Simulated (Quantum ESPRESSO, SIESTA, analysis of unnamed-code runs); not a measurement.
# SiC (F-43m):O_C, a ladder of methods on one cell (SIESTA and Quantum ESPRESSO), part 2 of 3

We place the charge-transition levels of O_C in SiC (F-43m) with atom-centred orbitals, then repeat the energies at other levels of method to see what holds. Model: a cell of 54 host atoms with 1 C taken out and 1 O put in.

SIESTA and Quantum ESPRESSO ; SIESTA numerical-orbital DFT, PBEsol, DZP basis, PseudoDojo 0.4.1 potentials converted to PSML; charged supercells in a uniform background, point-charge correction with alignment at far sites.

So far. Step 2 (Band edges): The gap at this level is 1.23 eV.

**3. Relaxing each charge state**

Level of this step: SIESTA numerical-orbital DFT, PBEsol, DZP basis, PseudoDojo 0.4.1 potentials converted to PSML; relaxation of all atoms of a defect supercell at fixed charge in a uniform background (SIESTA).

Each state starts from the atoms near the defect displaced at random, so that no symmetry of the ideal site is imposed. An odd electron count needs spin polarisation, and the total moment is held fixed to keep the state apart from its neighbours in spin. Charge +1 is shown in full.

defect.fdf reads:

```
SystemName                      Si27C26O
SystemLabel                     defect
NumberOfSpecies                 3
NumberOfAtoms                   54
%block ChemicalSpeciesLabel
  1   14 Si
  2    6 C
  3    8 O
%endblock ChemicalSpeciesLabel
LatticeConstant                 1.0 Ang
%block LatticeVectors
     0.000003000     6.564408000     6.564408000
     6.564408000     0.000003000     6.564408000
     6.564408000     6.564408000     0.000003000
%endblock LatticeVectors
AtomicCoordinatesFormat         Fractional
%block AtomicCoordinatesAndAtomicSpecies
     0.000001066     0.000001066     0.000001066  1
     0.083332324     0.083332324     0.083332324  2
     0.000001066     0.000001066     0.333334400  1
     0.083332324     0.083332324     0.416665657  2
     0.000001066     0.000001066     0.666667733  1
     0.082993151     0.088810716     0.744719898  2
     0.000001066     0.333334400     0.000001066  1
     0.083332324     0.416665657     0.083332324  2
     0.000001066     0.333334400     0.333334400  1
     0.086325109     0.410354062     0.419688138  2
     0.001139192     0.327638453     0.666311292  1
     0.080837973     0.422651734     0.746032180  2
     0.000001066     0.666667733     0.000001066  1
     0.080231338     0.755364634     0.085119378  2
    -0.004185329     0.671085427     0.336455068  1
     0.077466776     0.753212492     0.415781675  2
    -0.001506109     0.661121378     0.669963853  1
     0.087583321     0.752401467     0.744218789  2
     0.333334400     0.000001066     0.000001066  1
     0.416665657     0.083332324     0.083332324  2
     0.333334400     0.000001066     0.333334400  1
     0.423215982     0.080536572     0.415138235  2
     0.338147699    -0.005019612     0.668964552  1
     0.410133143     0.085352256     0.751520230  2
     0.333334400     0.333334400     0.000001066  1
     0.421001897     0.417200826     0.084575032  2
     0.336683449     0.336021093     0.333585059  1
     0.416199514     0.418430960     0.410827693  3
     0.332690542     0.327868341     0.667594515  1
     0.413194314     0.416895063     0.756128743  2
     0.335444003     0.671215192    -0.005643511  1
     0.410313441     0.751919341     0.086989971  2
     0.333636742     0.668990389     0.336975923  1
     0.410768420     0.754059173     0.419175776  2
     0.335134862     0.660976813     0.665890822  1
     0.416665657     0.749998991     0.749998991  2
     0.666667733     0.000001066     0.000001066  1
     0.744299231     0.084071189     0.083295061  2
     0.664537518     0.006554196     0.331736852  1
     0.748886847     0.084293453     0.422025298  2
     0.668956633    -0.005351334     0.671316888  1
     0.756036642     0.083815197     0.746550104  2
     0.663209211     0.335309791    -0.003787974  1
     0.753575503     0.410452105     0.083397942  2
     0.669369155     0.337651447     0.327894860  1
     0.744322603     0.421029110     0.415605560  2
     0.663330611     0.339551076     0.666657433  1
     0.749998991     0.416665657     0.749998991  2
     0.668852432     0.670573706    -0.006161842  1
     0.745297800     0.748795522     0.089203058  2
     0.666567574     0.671421686     0.334513008  1
     0.749998991     0.749998991     0.416665657  2
     0.666667733     0.666667733     0.666667733  1
     0.749998991     0.749998991     0.749998991  2
%endblock AtomicCoordinatesAndAtomicSpecies
%block kgrid.MonkhorstPack
    2   0   0  0.50
    0   2   0  0.50
    0   0   2  0.50
%endblock kgrid.MonkhorstPack
XC.Functional                   GGA
XC.Authors                      PBEsol
PAO.BasisSize                   DZP
PAO.EnergyShift                 0.005 Ry
Mesh.Cutoff                     300 Ry
NetCharge                       1.0
Spin                            polarized
%block DM.InitSpin
    27   0.200
    28   0.200
    29   0.200
    33   0.200
    45   0.200
%endblock DM.InitSpin
Spin.Fix                        true
Spin.Total                      1.0
OccupationFunction              FD
ElectronicTemperature           0.01 eV
MaxSCFIterations                150
SCF.MustConverge                true
SCF.Mixer.Method                Pulay
SCF.Mixer.Weight                0.1
SCF.Mixer.History               10
SCF.DM.Tolerance                3.0e-4
SCF.H.Tolerance                 3.0e-3 eV
WriteForces                     true
Charge.Mulliken                 end
SaveRho                         true
SaveElectrostaticPotential      true
Charge.Hirshfeld                end
Charge.Voronoi                  end
MD.TypeOfRun                    Broyden
MD.Steps                        90
MD.MaxForceTol                  0.04 eV/Ang
MD.MaxDispl                     0.15 Ang
WriteCoorStep                   true
AtomCoorFormatOut               Fractional
```

On the command line:

```sh
$ OMP_NUM_THREADS=1 siesta defect.fdf > defect.out
```

Log:

```text
Version         : 5.4.2

                           ***********************
                           *  WELCOME TO SIESTA  *
                           ***********************

[...]
reinit: Reading from file defect.fdf

reinit: -----------------------------------------------------------------------
reinit: System Name: Si27C26O
reinit: -----------------------------------------------------------------------
reinit: System Label: defect
reinit: -----------------------------------------------------------------------

[...]
initatom: Reading input for the pseudopotentials and atomic orbitals ----------
Species number:   1 Atomic number:   14 Label: Si
Species number:   2 Atomic number:    6 Label: C
Species number:   3 Atomic number:    8 Label: O

[... pseudopotential checks and orbital generation ...]

prinput: Basis input

PAO.BasisType split

%block ChemicalSpeciesLabel
    1   14 Si                      # Species index, atomic number, species label
    2    6 C                       # Species index, atomic number, species label
    3    8 O                       # Species index, atomic number, species label
%endblock ChemicalSpeciesLabel

%block PAO.Basis                 # Define Basis set
# WARNING: This information might be incomplete!
Si                    2                    # Species label, number of l-shells
 n=3   0   2                         # n, l, Nzeta
   5.819      3.988
   1.000      1.000
 n=3   1   2 P   1                   # n, l, Nzeta, Polarization, NzetaPol
   7.489      5.207
   1.000      1.000
C                     2                    # Species label, number of l-shells
 n=2   0   2                         # n, l, Nzeta
   4.859      3.157
   1.000      1.000
 n=2   1   2 P   1                   # n, l, Nzeta, Polarization, NzetaPol
   5.984      3.889
   1.000      1.000
O                     2                    # Species label, number of l-shells
 n=2   0   2                         # n, l, Nzeta
   3.812      2.360
   1.000      1.000
 n=2   1   2 P   1                   # n, l, Nzeta, Polarization, NzetaPol
[...]
%endblock PAO.Basis

prinput: ----------------------------------------------------------------------

coor:   Atomic-coordinates input format  =     Fractional

[...]
siesta: System type = bulk

initatomlists: Number of atoms, orbitals, and projectors:     54   702   707

[... echo of the settings ...]

siesta: k-grid: Number of k-points = 4
siesta: k-points from Monkhorst-Pack grid
siesta: k-cutoff (effective) =     9.283 Ang
siesta: k-point supercell and displacements
siesta: k-grid:     2     0     0      0.500
siesta: k-grid:     0     2     0      0.500
siesta: k-grid:     0     0     2      0.500

diag: Algorithm                                     = D&C
diag: Absolute tolerance                            =  0.100E-15
diag: Orthogonalization factor                      =  0.100E-05

superc: Internal auxiliary supercell:     3 x     3 x     3  =      27
superc: Number of atoms, orbitals, and projectors:   1458  18954  19089

                     ====================================
                        Begin Broyden opt. move =      0
                     ====================================

[...]
superc: Internal auxiliary supercell:     3 x     3 x     3  =      27
superc: Number of atoms, orbitals, and projectors:   1458  18954  19089

outcell: Unit cell vectors (Ang):
        0.000003    6.564408    6.564408
        6.564408    0.000003    6.564408
        6.564408    6.564408    0.000003

outcell: Cell vector modules (Ang)   :    9.283475    9.283475    9.283475
outcell: Cell angles (23,13,12) (deg):     60.0000     60.0000     60.0000
outcell: Cell volume (Ang**3)        :    565.7394
[...]
Initializing Density Matrix...

[...]
DM filled with atomic data (user-defined):
Note: For starting DM, Qtot, Tr[D*S] =        217.00000000        218.00000000

InitMesh: MESH = 80 x 80 x 80 = 512000
InitMesh: Mesh cutoff (required, used) =   300.000   307.859 Ry

[...]
iscf     Eharris(eV)        E_KS(eV)     FreeEng(eV)     dDmax     Ef_up Ef_dn(eV) dHmax(eV)
   scf:    1    -7473.972155    -7748.205984    -7748.205984  0.901289 -4.688612 -8.391025  8.542277
[...]
scf:    2    -6845.489018    -7497.437963    -7497.444543  1.214524 -5.010786 -5.060450 64.765916
[...]
scf:    3    -7792.537892    -7792.783356    -7792.783356  1.146302 -4.870543 -7.185893  3.411981
[...]
scf:    4    -7806.151192    -7802.697129    -7802.697129  0.165628 -5.019425 -6.553059  1.751941
[...]
scf:    5    -7802.809897    -7802.828569    -7802.828569  0.015337 -4.846665 -6.411815  0.902009
[...]
scf:    6    -7802.844544    -7802.842198    -7802.842198  0.007790 -4.748581 -6.312904  0.174466
[...]
scf:    7    -7802.881014    -7802.863697    -7802.863697  0.011492 -4.770386 -6.366499  0.148161
[...]
scf:    8    -7802.868682    -7802.866881    -7802.866881  0.006561 -4.805064 -6.418904  0.097093
[...]
scf:    9    -7802.867144    -7802.867032    -7802.867032  0.000847 -4.796167 -6.410907  0.048990
[...]
scf:   10    -7802.867499    -7802.867293    -7802.867293  0.000784 -4.785045 -6.407614  0.008762
[...]
DM extrapolation coefficients:
1   1.00000
New DM after history re-use:

[...]
iscf     Eharris(eV)        E_KS(eV)     FreeEng(eV)     dDmax     Ef_up Ef_dn(eV) dHmax(eV)
   scf:    1    -7804.852956    -7804.854636    -7804.854636  0.009710 -4.798127 -6.441371  0.032342
[...]
scf:    2    -7804.848467    -7804.852899    -7804.852899  0.001766 -4.788236 -6.431321  0.098750
[...]
scf:    3    -7804.855366    -7804.854892    -7804.854892  0.001355 -4.796164 -6.439373  0.006456
[...]
scf:    4    -7804.854908    -7804.854902    -7804.854902  0.000066 -4.797240 -6.440461  0.002098
     spin moment: {S} , |S| = {        0.0        0.0    1.00000 }     1.00000

SCF Convergence by DM+H criterion
[...]
SCF cycle converged after 4 iterations

[...]
siesta: E_KS(eV) =            -7804.8549

siesta: Atomic forces (eV/Ang):
     1    0.005409    0.010934   -0.000799
     2   -0.003695    0.004156    0.004357
     3   -0.008089   -0.000193   -0.009823
     4   -0.005421    0.007491   -0.011276
     5    0.015988   -0.002123   -0.004303
     6    0.025516   -0.006123    0.000593
     7    0.009224   -0.003685   -0.005701
     8   -0.001047    0.002989    0.004253
     9   -0.000310    0.006996   -0.006626
    10    0.007040    0.009685   -0.001505
[...]
50   -0.005976    0.001668    0.001614
    51   -0.017792    0.009146   -0.014753
    52   -0.006595   -0.000524   -0.013245
    53   -0.000931   -0.008938   -0.001845
    54   -0.008931   -0.006808    0.003333
   Tot   -0.004666   -0.002941   -0.004420
   Max    0.030631
   Res    0.011295    sqrt( Sum f_i^2 / 3N )
   Max    0.030631    constrained

Stress tensor Voigt[x,y,z,yz,xz,xy] (kbar):       -6.62       -6.64       -6.66        2.70        2.65        2.47
[...]
outcoor: Relaxed atomic coordinates (fractional):
   -0.00046554    0.00039554   -0.00050752   1       1  Si
    0.08269903    0.08375151    0.08322017   2       2  C
    0.00038494    0.00175869    0.33254085   1       3  Si
    0.08283202    0.08417024    0.41708580   2       4  C
   -0.00032805    0.00000338    0.66711634   1       5  Si
    0.08348857    0.08335039    0.74975401   2       6  C
    0.00057004    0.33300510    0.00056311   1       7  Si
    0.08268700    0.41784983    0.08305417   2       8  C
    0.00034448    0.33348558    0.33228591   1       9  Si
    0.08330391    0.41824623    0.41703595   2      10  C
   -0.00082025    0.33231450    0.66712209   1      11  Si
    0.08286589    0.41765433    0.74826194   2      12  C
   -0.00091066    0.66787881   -0.00009658   1      13  Si
    0.08276592    0.75070723    0.08329101   2      14  C
   -0.00122810    0.66842655    0.33220630   1      15  Si
    0.08239743    0.74939160    0.41777961   2      16  C
   -0.00133316    0.66776536    0.66781413   1      17  Si
    0.08281075    0.75024839    0.75021870   2      18  C
    0.33195681    0.00126533    0.00128488   1      19  Si
    0.41679879    0.08374697    0.08341363   2      20  C
[...]
0.41621448    0.41742709    0.41570470   3      28  O
[...]
0.68313074    0.32883367    0.32714680   1      45  Si
    0.74784602    0.41884062    0.41723571   2      46  C
    0.66715795    0.33275305    0.66725291   1      47  Si
    0.74993247    0.41722540    0.74934452   2      48  C
    0.66696760    0.66818520   -0.00061259   1      49  Si
    0.74937411    0.75081664    0.08343102   2      50  C
    0.66682920    0.66882532    0.33236570   1      51  Si
    0.74958704    0.75102695    0.41679543   2      52  C
    0.66646211    0.66705375    0.66663853   1      53  Si
    0.74947802    0.75032750    0.75016239   2      54  C

[...]
siesta: Final energy (eV):
siesta:  Band Struct. =   -2768.050414
siesta:       Kinetic =    4402.004110
siesta:       Hartree =     952.670207
[...]
siesta:         Exch. =   -2484.891112
siesta:         Corr. =    -306.238474
[...]
siesta:   Exch.-corr. =   -2791.129586
siesta:  Ion-electron =   -6046.150746
siesta:       Ion-ion =   -4322.248886
[...]
siesta:         Total =   -7804.854902
siesta:      Fermi_up =      -4.797240
siesta:      Fermi_dn =      -6.440461

siesta: Stress tensor (static) (eV/Ang**3):
siesta:    -0.004129    0.001545    0.001655
siesta:     0.001545   -0.004144    0.001686
siesta:     0.001655    0.001686   -0.004154

siesta: Cell volume =        565.739362 Ang**3

siesta: Pressure (static):
siesta:                Solid            Molecule  Units
siesta:           0.00004512          0.00004941  Ry/Bohr**3
siesta:           0.00414249          0.00453663  eV/Ang**3
siesta:           6.63700761          7.26847568  kBar

[...]
mulliken: Qtot =      109.000

[...]
mulliken: Qtot =      108.000

Mulliken Atomic Populations:
Atom #   charge [q] valence [e]      Sz [e]  Species
     1    -0.099515    4.099515    0.013746  Si
     2     0.123791    3.876209    0.002827  C
     3    -0.087356    4.087356    0.035609  Si
     4     0.124522    3.875478    0.002128  C
     5    -0.097763    4.097763    0.014014  Si
     6     0.127578    3.872422    0.001576  C
     7    -0.087973    4.087973    0.035805  Si
     8     0.124533    3.875467    0.002130  C
     9    -0.084125    4.084125    0.031358  Si
    10     0.136044    3.863956    0.006414  C
    11    -0.083675    4.083675    0.022317  Si
    12     0.136466    3.863534    0.005541  C
    13    -0.097767    4.097767    0.014001  Si
    14     0.127597    3.872403    0.001573  C
    15    -0.083783    4.083783    0.022243  Si
    16     0.136336    3.863664    0.005465  C
    17    -0.083731    4.083731    0.023791  Si
    18     0.127484    3.872516    0.001429  C
    19    -0.087987    4.087987    0.035801  Si
    20     0.124285    3.875715    0.002138  C
[...]
28    -0.455811    6.455811    0.004574  O
[...]
45     0.014122    3.985878    0.090642  Si
    46     0.135248    3.864752    0.006910  C
    47    -0.084613    4.084613    0.022277  Si
    48     0.126331    3.873669    0.001051  C
    49    -0.083065    4.083065    0.023711  Si
    50     0.127570    3.872430    0.001418  C
    51    -0.084651    4.084651    0.022136  Si
    52     0.126304    3.873696    0.001029  C
    53    -0.083548    4.083548    0.020389  Si
    54     0.125623    3.874377    0.001474  C
 Total     1.000000                1.000000

[...]
Job completed
```

The steps and moves of this run count from the displaced start.

The steps of the relaxation:

```tsv
step	energy less that of the first step (eV)	largest force (eV/Å)
0	0.0000	4.0538
1	-1.6780	1.4704
2	-1.9075	0.5838
3	-1.9614	0.2326
4	-1.9782	0.0873
5	-1.9841	0.0544
6	-1.9876	0.0379
```

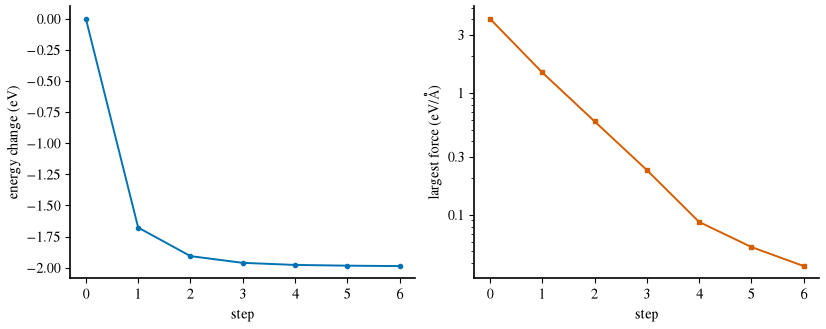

Energy and largest force along the relaxation.

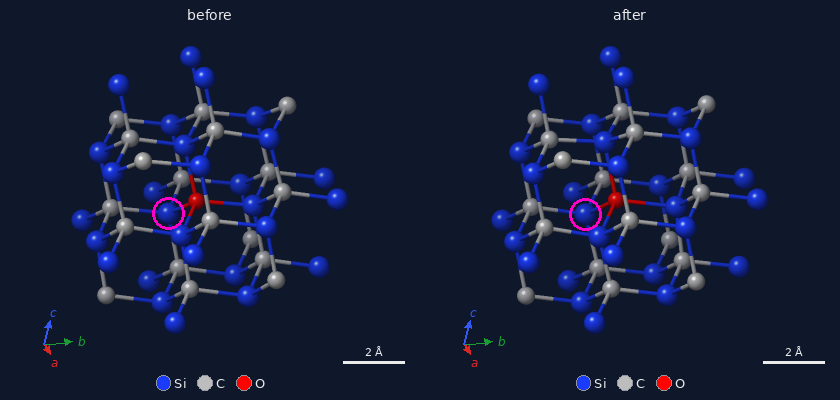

Before and after: the atoms that start within 5 Å of the centre. Si27, which moves most, is ringed if it is among them.

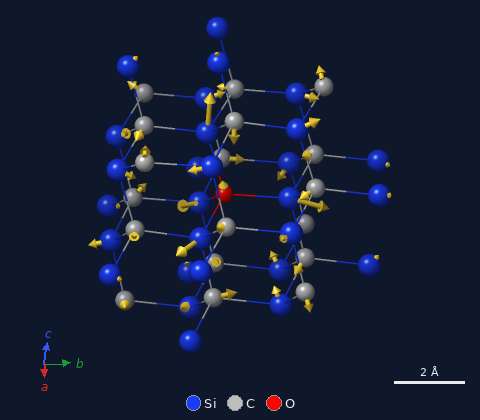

Displacements in the relaxation near the centre, exaggerated; the longest in the cell stands for 0.16 Å.

The atoms that moved most (Å):

```tsv
atom	dx	dy	dz	length
Si27	-0.083	-0.093	-0.102	0.161
Si29	0.104	0.072	-0.040	0.133
Si33	0.042	-0.104	0.056	0.125
Si45	-0.063	0.085	0.032	0.111
C44	0.046	-0.039	0.016	0.062
Si35	0.057	-0.008	0.022	0.062
C10	0.034	-0.037	0.032	0.060
C30	-0.044	-0.023	0.030	0.059
```

Neighbours of O28 at the end:

```tsv
atom	distance (Å)
Si27	2.003
Si45	2.023
Si33	2.023
Si29	2.034
C26	3.079
C22	3.079
C10	3.081
C32	3.081
C40	3.087
C44	3.088
C16	3.090
C12	3.091
C46	3.092
C34	3.094
C30	3.096
C24	3.100
```

Energies on the run's own zero. States near gap, by row:

```tsv
spin	k	band	energy (eV)	filled by count
up	0	105	-7.396	1
up	0	106	-7.395	1
up	0	107	-6.892	1
up	0	108	-6.891	1
up	0	109	-5.294	1
up	0	110	-4.42	0
up	0	111	-4.415	0
up	0	112	-4.014	0
up	0	113	-3.715	0
up	1	105	-7.533	1
up	1	106	-7.421	1
up	1	107	-7.223	1
up	1	108	-7.015	1
up	1	109	-5.271	1
up	1	110	-4.294	0
up	1	111	-3.874	0
up	1	112	-3.689	0
up	1	113	-3.255	0
down	0	104	-7.47	1
down	0	105	-7.388	1
down	0	106	-7.387	1
down	0	107	-6.884	1
down	0	108	-6.883	1
down	0	109	-5.152	0
down	0	110	-4.34	0
down	0	111	-4.337	0
down	0	112	-3.941	0
down	1	104	-7.614	1
down	1	105	-7.524	1
down	1	106	-7.413	1
down	1	107	-7.213	1
down	1	108	-7.008	1
down	1	109	-5.163	0
down	1	110	-4.201	0
down	1	111	-3.799	0
down	1	112	-3.603	0
```

The states that were run, at 2×2×2 shifted by half a step, on 1 MPI rank of Arm Neoverse V1, shared host:

```tsv
charge	moment (μB)	outcome	structures computed	largest displacement of a host atom from its site (Å)	lowest empty less highest filled level (eV)
0	0	converged	7	0.14	0.81
+2	0	converged	7	0.13	1.61
+1	1	converged	7	0.13	0.11
−1	1	converged	7	0.13	-0.16
```

At charge −1 filled and empty levels, counted over both spins and all k-points, touch or overlap: the last carrier shares a level or a band, or the held moment keeps an electron of one spin above an empty level of the other.

Against the host's sites the lattice moves most at charge 0 (0.14 Å); the smallest move among the states is 0.13 Å.

[end of part 2 of 3]

[Logs are printed without paths, hosts, clocks, repeated set-up lines and the standing remarks that a program may print on its own settings, such as how far it seeks lower states.]

[Hosts, paths, dates, database ids (printed as entryN), source tags and the programs' standing remarks are cut or masked in the printed files.]

[For some hosts the program warned that the k-mesh of the response run may be too coarse for force constants and the static dielectric constant; such warnings are not shown here.]

[Charge tables in the logs are Mulliken or Hirshfeld populations, whose sizes and signs can differ; where basis functions stand at a vacancy, SIESTA counts their charge against the missing atom's valence.]

[In relaxation paths of CP2K, step 0 can be the structure after the first move, since the trajectory file begins there, and the last row can be the final structure solved once more.]

[This study's Quantum ESPRESSO runs used version 7.5.]
